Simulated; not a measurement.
# Relaxation around Al on the Si site in Sc₂Si₂O₇

Al on the Si site in Sc₂Si₂O₇, a crystal with space group C2/m: neutral, in a supercell of 88 atoms whose total spin moment was set to 1 μB. The atoms were relaxed with LDA.

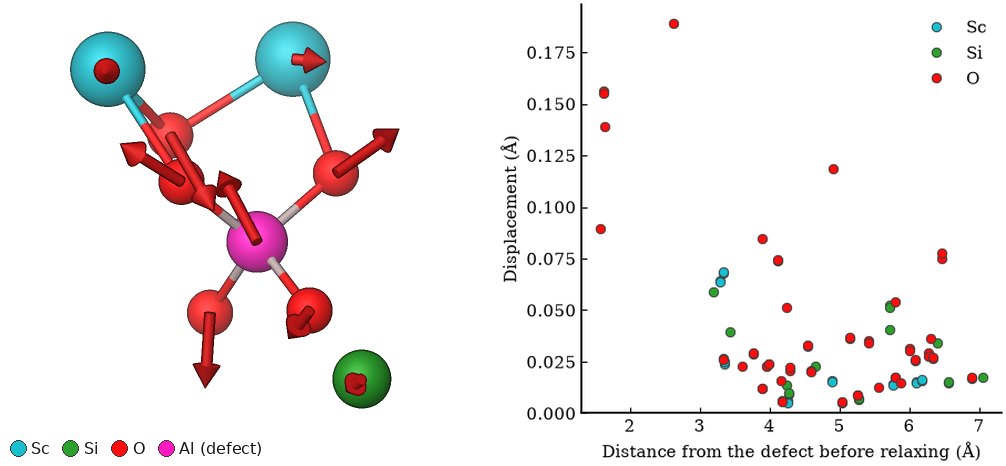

Left: the surroundings of the defect before relaxing, with arrows 8 times as long as the displacements. Right: how far each other atom moves.

The nearest neighbours of the Al atom are four O. Their distance from it grows from 1.62 to 1.74 Å on average. Al itself leaves the site's centre by 0.19 Å. The largest displacement of another atom is 0.19 Å; beyond 4.7 Å, half the shortest distance between a defect and its periodic image, no atom moves by more than 0.12 Å.

Cost of the run (relaxation of atoms, LDA, spin-polarised, Sc16AlSi15O56, 88 atoms, k-mesh 1×1×1, cutoff 420 eV): 11 min of wall time on 4 threads of Arm Neoverse V2, shared host.
